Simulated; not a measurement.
## SrCl2 (Fm-3m): Sr_i (8-fold void), q = +2

How does the lattice of SrCl2 (Fm-3m) respond to Sr_i (8-fold void) at charge +2, and which states lie at the filling edge? The model is a cell of 54 host atoms with 1 Sr put in.

Main program and level: unnamed code; plane-wave PAW DFT, PBEsol; relaxation and single points of a defect supercell at fixed charge in a uniform background.

**1. The structure**

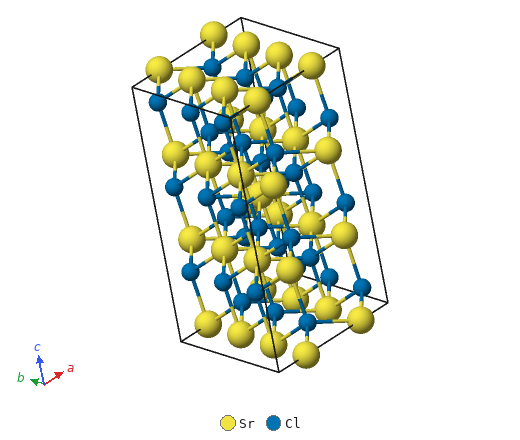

Start, viewed slightly off an axis; strontium yellow, chlorine blue. Some periodic images of atoms are drawn too.

The cell holds 55 atoms: 19 Sr and 36 Cl. Cell: a = 9.769 Å, b = 14.653 Å, c = 14.653 Å, α = 60.0°, β = 60.0°, γ = 60.0°. It derives from SrCl2 (space group Fm-3m). Nearest the centre at fractional (0.250, 0.833, 0.167): Sr55 at 0.00 Å, Cl11 at 2.99 Å, Cl24 at 2.99 Å, Cl20 at 2.99 Å, Cl48 at 2.99 Å, Cl21 at 2.99 Å, Cl47 at 2.99 Å, Cl3 at 2.99 Å. The cell carries charge +2.

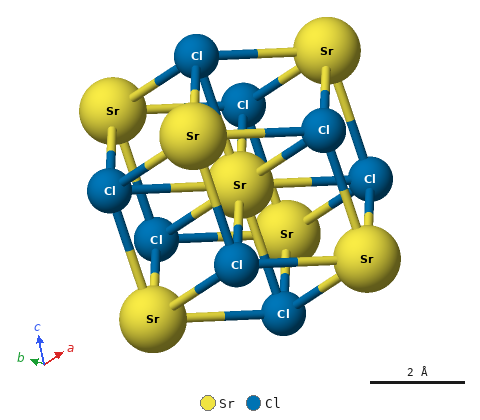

The atoms within 5 Å of the centre.

Screening for the image-charge correction: ε∞ = 3.02, ε0 = 7.80, from a response run on this crystal (DFPT, PBEsol) at that run's own cell.

The cell's shortest repeat is 9.8 Å.

**2. Relaxing the atoms, PBEsol**

Each atom starts 0.05 Å or so off its site in a random direction: a symmetric start keeps its symmetry, and would miss off-centre moves and Jahn–Teller distortions. Forces are taken at one point at (¼, ¼, ¼). The cell holds 2 electrons fewer than the neutral one, with a uniform background that keeps it neutral on the whole.

Input file qp2.relax/input.yaml:

```yaml
crystal:
  lattice:
    - [0.0, 6.90765922, 6.90765922]
    - [10.36148883, 0.0, 10.36148883]
    - [10.36148883, 10.36148883, 0.0]
  atoms:
    - { symbol: Sr, position: [0.0, 0.0, 0.0] }
    - { symbol: Cl, position: [0.375, 0.25, 0.25] }
    - { symbol: Cl, position: [0.125, 0.08333333, 0.08333333] }
    - { symbol: Sr, position: [0.0, 0.0, 0.33333333] }
    - { symbol: Cl, position: [0.375, 0.25, 0.58333333] }
    - { symbol: Cl, position: [0.125, 0.08333333, 0.41666667] }
    - { symbol: Sr, position: [0.0, 0.0, 0.66666667] }
    - { symbol: Cl, position: [0.375, 0.25, 0.91666667] }
    - { symbol: Cl, position: [0.125, 0.08333333, 0.75] }
    - { symbol: Sr, position: [0.0, 0.33333333, 0.0] }
    - { symbol: Cl, position: [0.375, 0.58333333, 0.25] }
    - { symbol: Cl, position: [0.125, 0.41666667, 0.08333333] }
    - { symbol: Sr, position: [0.0, 0.33333333, 0.33333333] }
    - { symbol: Cl, position: [0.375, 0.58333333, 0.58333333] }
    - { symbol: Cl, position: [0.125, 0.41666667, 0.41666667] }
    - { symbol: Sr, position: [0.0, 0.33333333, 0.66666667] }
    - { symbol: Cl, position: [0.375, 0.58333333, 0.91666667] }
    - { symbol: Cl, position: [0.125, 0.41666667, 0.75] }
    - { symbol: Sr, position: [0.0, 0.66666667, 0.0] }
    - { symbol: Cl, position: [0.375, 0.91666667, 0.25] }
    - { symbol: Cl, position: [0.125, 0.75, 0.08333333] }
    - { symbol: Sr, position: [0.0, 0.66666667, 0.33333333] }
    - { symbol: Cl, position: [0.375, 0.91666667, 0.58333333] }
    - { symbol: Cl, position: [0.125, 0.75, 0.41666667] }
    - { symbol: Sr, position: [0.0, 0.66666667, 0.66666667] }
    - { symbol: Cl, position: [0.375, 0.91666667, 0.91666667] }
    - { symbol: Cl, position: [0.125, 0.75, 0.75] }
    - { symbol: Sr, position: [0.5, 0.0, 0.0] }
    - { symbol: Cl, position: [0.875, 0.25, 0.25] }
    - { symbol: Cl, position: [0.625, 0.08333333, 0.08333333] }
    - { symbol: Sr, position: [0.5, 0.0, 0.33333333] }
    - { symbol: Cl, position: [0.875, 0.25, 0.58333333] }
    - { symbol: Cl, position: [0.625, 0.08333333, 0.41666667] }
    - { symbol: Sr, position: [0.5, 0.0, 0.66666667] }
    - { symbol: Cl, position: [0.875, 0.25, 0.91666667] }
    - { symbol: Cl, position: [0.625, 0.08333333, 0.75] }
    - { symbol: Sr, position: [0.5, 0.33333333, 0.0] }
    - { symbol: Cl, position: [0.875, 0.58333333, 0.25] }
    - { symbol: Cl, position: [0.625, 0.41666667, 0.08333333] }
    - { symbol: Sr, position: [0.5, 0.33333333, 0.33333333] }
    - { symbol: Cl, position: [0.875, 0.58333333, 0.58333333] }
    - { symbol: Cl, position: [0.625, 0.41666667, 0.41666667] }
    - { symbol: Sr, position: [0.5, 0.33333333, 0.66666667] }
    - { symbol: Cl, position: [0.875, 0.58333333, 0.91666667] }
    - { symbol: Cl, position: [0.625, 0.41666667, 0.75] }
    - { symbol: Sr, position: [0.5, 0.66666667, 0.0] }
    - { symbol: Cl, position: [0.875, 0.91666667, 0.25] }
    - { symbol: Cl, position: [0.625, 0.75, 0.08333333] }
    - { symbol: Sr, position: [0.5, 0.66666667, 0.33333333] }
    - { symbol: Cl, position: [0.875, 0.91666667, 0.58333333] }
    - { symbol: Cl, position: [0.625, 0.75, 0.41666667] }
    - { symbol: Sr, position: [0.5, 0.66666667, 0.66666667] }
    - { symbol: Cl, position: [0.875, 0.91666667, 0.91666667] }
    - { symbol: Cl, position: [0.625, 0.75, 0.75] }
    - { symbol: Sr, position: [0.25, 0.833333, 0.166667] }
  host:
    repeats: [2, 3, 3]
    atoms:
      - { symbol: Sr, position: [0.0, 0.0, 0.0] }
      - { symbol: Cl, position: [0.75, 0.75, 0.75] }
      - { symbol: Cl, position: [0.25, 0.25, 0.25] }
total_charge: 2
basis:
  ecutwfc: 420
  xc_grid: 2
hamiltonian:
  xc: pbesol
kpoints:
  mp_grid: { grid: [1, 1, 1], shift: [0.25, 0.25, 0.25] }
scf:
  occupations: { method: fixed }
  max_iter: 60
output:
  forces: true
  charged_corrections:
    epsilon: 3.02
    static_epsilon: 7.8
    defect_position: [0.25, 0.833333, 0.166667]
relax:
  f_tol: 0.02
  max_steps: 80
  random_displacement: { amplitude: 0.05, seed: 1979 }
checkpoint:
  write: "../qp2.relax.run"
  compress: false
  write_wavefunctions: true
  write_every: 100000
```

Started as:

```bash
$ dft run input.yaml --threads 4 --pin off --max-ram 14131MiB --backend cpu --events-out ev --progress --plain --runs-dir out
```

Numbers of over 12 decimals in the logs are rounded to 6 here.

The log of the run:

```text
[... repeated set-up lines and file paths are left out, and long positions are rounded to six places ...]
Engine: dft, aarch64-unknown-linux-gnu
Pseudopotentials: kind: paw
Pseudopotential: Sr, paw, valence charge 10, recommended cutoff 420 eV (normal), Sr.paw
Pseudopotential: Cl, paw, valence charge 7, recommended cutoff 420 eV (normal), Cl.paw
Functional definition: PBEsol
  exchange = pbesol_x
  correlation = pbesol_c
Crystal: 55 atoms, lattice volume = 1483.219 Å³
Basis set: ecut = 420 eV, 29085 PW (Γ), exchange–correlation on 144×200×200 points (8 copies of the dense FFT grid, shifted against one another)
Bands: 275, of which v1, the nominal top of the filled ones, is band 220 counted from 1 (219 counted from 0)
Symmetry: 1 space group operations
k-points: 1
Non-local potential: Sr, projectors of the file, l = 0: 3, l = 1: 2, l = 2: 2
Non-local potential: Cl, projectors of the file, l = 0: 2, l = 1: 2, l = 2: 2
PAW form: soft (Blöchl's): semilocal exchange-correlation on the pseudo side does not see the compensation charge
PAW frozen core: Sr, regenerated for the run's functional, and the local potential with it (the file was generated under x = pbe(κ = 0.804, μ = 0.219515), c = pbe(β = 0.066725))
PAW frozen core: Cl, regenerated for the run's functional, and the local potential with it (the file was generated under x = pbe(κ = 0.804, μ = 0.219515), c = pbe(β = 0.066725))
PAW one-centre angular grid: Sr, 110 points (default); XC on 64 Gauss nodes
PAW one-centre angular grid: Cl, 110 points (default); XC on 64 Gauss nodes
Initial density: superposition of atomic densities (neutral atoms scaled as one to the charged cell's electrons: chi_scale 0, normalization atom), corrected by the library's trained network
Initial wavefunctions: pseudopotential atomic-orbital guess
Functional: x = pbesol(κ = 0.804, μ = 0.123457), c = pbesol(β = 0.046)
SCF iter   1: F=—  HF=-104689.285363 eV  |F-HF|=—  |Δ(HF+E_count)|=         —  Δρ=3.55e-3  dr2=3.73e-1  ethr=1.77e-3  ⟨swp⟩=7.0  Hψ=1124  notcnv=0  defer=53
preconditioner: auto → Resta (q_TF=auto, 2.228 Å⁻¹)  ε∞=2.9  [insulator: Δε(μ)=3.502 eV  Ē_g=14.132 eV  n_scr=280 (ndim 8)  ℏωp=19.3 eV  f_vac=0.077  ε∞_Penn≈2.9]
SCF iter   2: F=—  HF=-104689.177300 eV  |F-HF|=—  |Δ(HF+E_count)|=   1.08e-1  Δρ=1.66e-3  dr2=8.37e-2  ethr=8.48e-5  ⟨swp⟩=4.0  Hψ=498  notcnv=0  defer=53
SCF iter   3: F=—  HF=-104689.154730 eV  |F-HF|=—  |Δ(HF+E_count)|=   2.26e-2  Δρ=4.65e-4  dr2=4.28e-3  ethr=1.90e-5  ⟨swp⟩=4.0  Hψ=431  notcnv=0  defer=53
SCF iter   4: F=—  HF=-104689.155935 eV  |F-HF|=—  |Δ(HF+E_count)|=   1.21e-3  Δρ=9.62e-5  dr2=2.31e-4  ethr=9.73e-7  ⟨swp⟩=3.0  Hψ=499  notcnv=0  defer=53
SCF iter   5: F=—  HF=-104689.156113 eV  |F-HF|=—  |Δ(HF+E_count)|=   1.77e-4  Δρ=2.86e-5  dr2=2.14e-5  ethr=5.25e-8  ⟨swp⟩=2.0  Hψ=425  notcnv=0  defer=53
SCF iter   6: F=-104689.156173 eV  HF=-104689.156169 eV  |F-HF|=4.19e-6  |Δ(HF+E_count)|=   5.64e-5  Δρ=1.05e-5  dr2=2.75e-6  ethr=2.27e-9  ⟨swp⟩=5.0  Hψ=933  notcnv=0
SCF 1 converged in 6 iterations: F = -104689.156173 eV  dr2 = 2.75e-6
  greatest PAW one-centre occupation: 0.986 electrons in one spin orbital (limit 2), on the Sr atom at site 54 (counted from 0), in its partial waves of l = 0
relax step   1: F+E_penalty+E_count = -104689.15617342 eV  Δ(F+E_penalty+E_count) = +0.000e0 eV  max|allowed force component| = 2.180e0 eV/Å  Δτ_max = 0.0000 Å  (6 SCF iters, dr2 threshold 1.00e-5 eV, accepted)
[... the SCF cycles and remarks between the steps are left out from here to the last step ...]
relax step   2: F+E_penalty+E_count = -104691.03762465 eV  Δ(F+E_penalty+E_count) = -1.881e0 eV  max|allowed force component| = 5.925e-1 eV/Å  Δτ_max = 0.1970 Å  (6 SCF iters, dr2 threshold 1.00e-4 eV, accepted)
relax step   3: F+E_penalty+E_count = -104691.33251660 eV  Δ(F+E_penalty+E_count) = -2.949e-1 eV  max|allowed force component| = 3.689e-2 eV/Å  Δτ_max = 0.1197 Å  (6 SCF iters, dr2 threshold 2.19e-5 eV, accepted)
SCF iter   1: F=—  HF=-104691.335822 eV  |F-HF|=—  |Δ(HF+E_count)|=         —  Δρ=3.80e-4  dr2=3.35e-3  ethr=1.38e-5  ⟨swp⟩=6.0  Hψ=519  notcnv=0  defer=53
SCF iter   2: F=—  HF=-104691.335150 eV  |F-HF|=—  |Δ(HF+E_count)|=   6.71e-4  Δρ=1.75e-4  dr2=5.67e-4  ethr=7.61e-7  ⟨swp⟩=2.0  Hψ=398  notcnv=0  defer=53
SCF iter   3: F=—  HF=-104691.335033 eV  |F-HF|=—  |Δ(HF+E_count)|=   1.17e-4  Δρ=4.80e-5  dr2=2.28e-5  ethr=1.29e-7  ⟨swp⟩=3.0  Hψ=395  notcnv=0  defer=53
SCF iter   4: F=—  HF=-104691.335348 eV  |F-HF|=—  |Δ(HF+E_count)|=   3.15e-4  Δρ=1.18e-5  dr2=2.81e-6  ethr=5.19e-9  ⟨swp⟩=2.0  Hψ=445  notcnv=0  defer=53
SCF iter   5: F=—  HF=-104691.335349 eV  |F-HF|=—  |Δ(HF+E_count)|=   1.11e-6  Δρ=3.00e-6  dr2=1.84e-7  ethr=6.40e-10  ⟨swp⟩=2.0  Hψ=334  notcnv=0  defer=53
SCF iter   6: F=-104691.335349 eV  HF=-104691.335349 eV  |F-HF|=4.29e-8  |Δ(HF+E_count)|=   2.00e-7  Δρ=1.03e-6  dr2=2.54e-8  ethr=2.27e-11  ⟨swp⟩=4.0  Hψ=920  notcnv=0
SCF 4 converged in 6 iterations: F = -104691.335349 eV  dr2 = 2.54e-8
relax step   4: F+E_penalty+E_count = -104691.33534914 eV  Δ(F+E_penalty+E_count) = -2.833e-3 eV  max|allowed force component| = 3.839e-3 eV/Å  Δτ_max = 0.0109 Å  (6 SCF iters, accepted)
NSCF: frozen V_eff on 1 k-points
the band table was solved once a step of the walk had ended and its energy, with any forces and stress, was formed, with the checks that follow a solve (1443 applications of the Hamiltonian). They found nothing against the state; [...]
SCF converged after 6 iterations
Free energy (F): -104691.335349 eV
Harris-Foulkes:  -104691.335349 eV  (|F-HF|=4.29e-8)
Internal energy: -104691.335349 eV  (E = F + TS)
E sigma→0 (E₀):  -104691.335349 eV
Fermi energy:    3.478519 eV
--- Per-component energies (eV) ---
  E_band       = -2569.976613
  E_kinetic    = 10455.777811
  E_local      = -21564.525175  (includes V_loc(G=0)·N_el)
  E_nonlocal   = 4901.171722
  E_hartree    = 5891.416078
  E_xc         = -7084.361879
  E_vxc        = -7449.044578  (∫ρ·V_xc dr)
  E_paw        = -73351.647076  (= ΣΔE_a)
  E_vpaw       = -696.190107  (= ΣTr[D̂ρ^β])
  E_aug_tail   = 0.003352  (compensation charges beyond the density's cutoff)
  E_ewald      = -23944.546338
  E_core_change = 5.376157  (= ΣΔE_core)
  E_smearing   = -0.000000  (= −TS)
  E_closure    = 0.000000  (closes the sum)
  E_deformation_potential = 24.473438  (in the stress; not in F)
  Σ components = -104691.335349   (vs F -104691.335349, Δ=0.00e0)
--- Forces (eV/Å), atoms counted from 1 ---
  atom   1  Sr    -0.00344637     0.00052575    -0.00330018
  atom   2  Cl     0.00167973    -0.00000762    -0.00028584
  atom   3  Cl     0.00074733    -0.00064020     0.00019130
  [... 7 atoms left out ...]
  atom  11  Cl    -0.00369761     0.00042071    -0.00237801
  [... 8 atoms left out ...]
  atom  20  Cl     0.00182082     0.00132702    -0.00071451
  atom  21  Cl    -0.00199250     0.00102094    -0.00007711
  [... 2 atoms left out ...]
  atom  24  Cl     0.00094271    -0.00214613     0.00108259
  [... 1 atom left out ...]
  atom  26  Cl     0.00056541    -0.00040486     0.00250135
  [... 20 atoms left out ...]
  atom  47  Cl     0.00376889    -0.00134677     0.00171735
  atom  48  Cl    -0.00311963    -0.00184997     0.00061905
  atom  49  Sr     0.00064704    -0.00118259    -0.00060591
  [... 5 atoms left out ...]
  atom  55  Sr    -0.00114573     0.00167094     0.00223889
  max |Σ_I F_I| component: 1.14e-5 eV/Å
--- Charged-cell corrections in eV (Makov–Payne, q = +2.000 e, ε = 7.800) ---
  F (periodic)     = -104691.335349  (uncorrected; the corrections below are reported, never added to it)
  E_corr1          = +0.907918  (monopole, q²α_M/2εL)
  F Makov-Payne    = -104690.427432  (F + E_corr1; no measured alignment; for a localised charge, not one spread in a band: unchecked)
  no potential alignment in this run, which stands beside a crystal: run the host's input off dft write-host-input, and read the two finished runs by dft place-levels (neither reads a slab, a wire or a sheet, whose cell leaves a vacuum)
--- Band table (eV) ---
  k-point 0: bands = ["-29.3324", "-29.1305", "-29.1299", "-29.1286", [... 267 left out ...] "10.9589", "10.9695", "11.0056", "11.0117"]
--- Relaxed structure (4 steps of the walk, 4 accepted, 0 SCFs on fresh bases) ---
  F+E_penalty+E_count = -104691.33534914 eV   max|allowed force component| = 3.839e-3 eV/Å
  atoms:
    - { symbol: Sr, position: [-0.017159, 0.014429, -0.013307] }
    - { symbol: Cl, position: [0.375538, 0.250415, 0.249412] }
    - { symbol: Cl, position: [0.128934, 0.076518, 0.085121] }
    [... 7 atoms left out ...]
    - { symbol: Cl, position: [0.370620, 0.591303, 0.247506] }
    [... 8 atoms left out ...]
    - { symbol: Cl, position: [0.371284, 0.914607, 0.246877] }
    - { symbol: Cl, position: [0.128170, 0.753314, 0.085722] }
    [... 2 atoms left out ...]
    - { symbol: Cl, position: [0.129113, 0.752646, 0.409053] }
    [... 1 atom left out ...]
    - { symbol: Cl, position: [0.370735, 0.914895, 0.923733] }
    [... 20 atoms left out ...]
    - { symbol: Cl, position: [0.885735, 0.914940, 0.247647] }
    - { symbol: Cl, position: [0.613944, 0.752673, 0.085262] }
    - { symbol: Sr, position: [0.516921, 0.653417, 0.345908] }
    [... 5 atoms left out ...]
    - { symbol: Sr, position: [0.249725, 0.833869, 0.166383] }
```

The job ended after 57 s (4 threads of Arm Neoverse V2, shared host; peak memory 2.4 GiB).

Relaxation path:

```
step  energy less that of the first step (eV)  largest force component (eV/Å)
   1                                   0.0000                          2.1796
   2                                  -1.8815                          0.5925
   3                                  -2.1763                          0.0369
   4                                  -2.1792                          0.0038
```

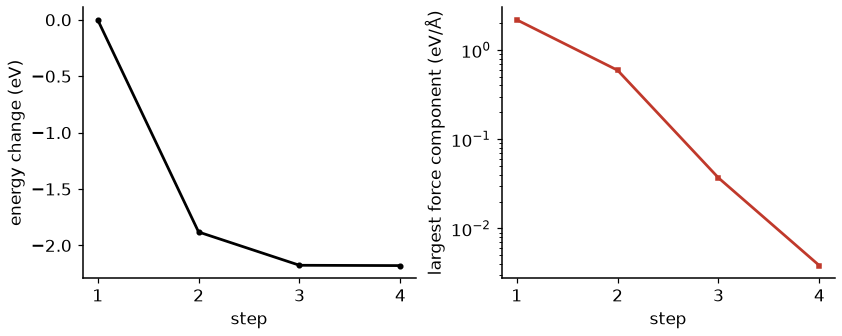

Energy and largest force along the relaxation.

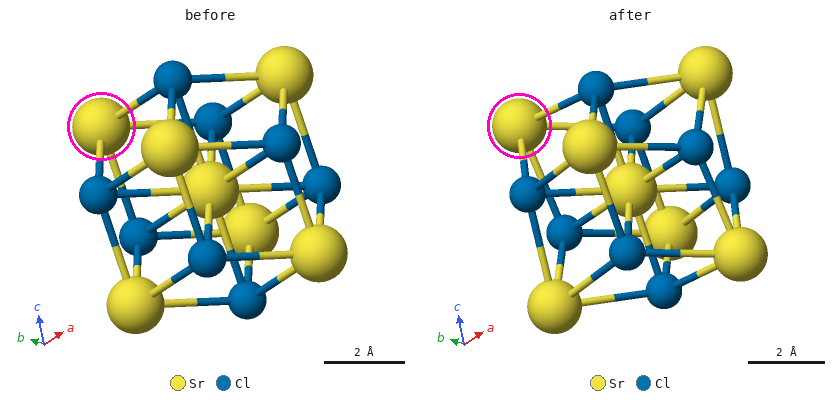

Before and after: the atoms that start within 5 Å of the centre. Sr4, which moves most, is ringed if it is among them.

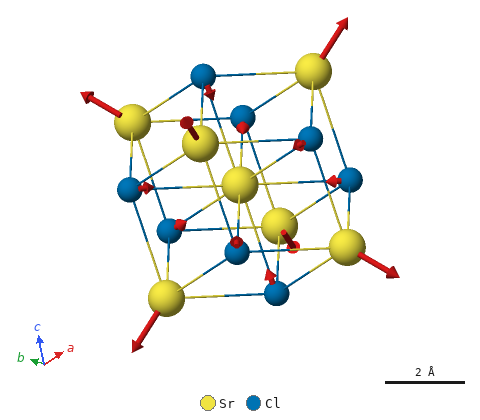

Displacements in the relaxation from the typed sites near the centre, exaggerated, the mean shift taken out; the longest in the cell stands for 0.26 Å.

The atoms that moved most (Å, from the sites as typed, ahead of the random displacement, the mean shift of all atoms taken out):

```
atom      dx      dy      dz  length
 Sr4   0.261   0.000   0.000   0.261
Sr46  -0.261   0.001   0.001   0.261
 Sr1   0.010  -0.252   0.026   0.253
Sr22   0.008   0.025  -0.252   0.253
Sr49  -0.009   0.252  -0.025   0.253
Sr28  -0.009  -0.025   0.251   0.252
Cl20  -0.056  -0.053  -0.052   0.093
Cl21   0.057   0.051   0.052   0.092
```

The largest force component ends at 0.0038 eV/Å, within the tolerance of 0.02 eV/Å. The energy fell by 2.18 eV, counted from the randomly displaced start.

Neighbours of Sr55 at the end:

```
atom  distance (Å)
Cl21         2.898
Cl20         2.899
Cl11         2.902
 Cl3         2.903
Cl26         2.903
Cl47         2.903
Cl24         2.903
Cl48         2.905
```

(Continued in part 2 of 2.)

[Logs are printed without paths, hosts, clocks, repeated set-up lines and the standing remarks that a program may print on its own settings, such as how far it seeks lower states.]

[Hosts, paths, dates, database ids (printed as entryN), source tags and the programs' standing remarks are cut or masked in the printed files.]

[A defect's name tells the site on which it was built; relaxed atoms can leave that site.]

[For some hosts the program warned that the k-mesh of the response run may be too coarse for force constants and the static dielectric constant; such warnings are not shown here.]
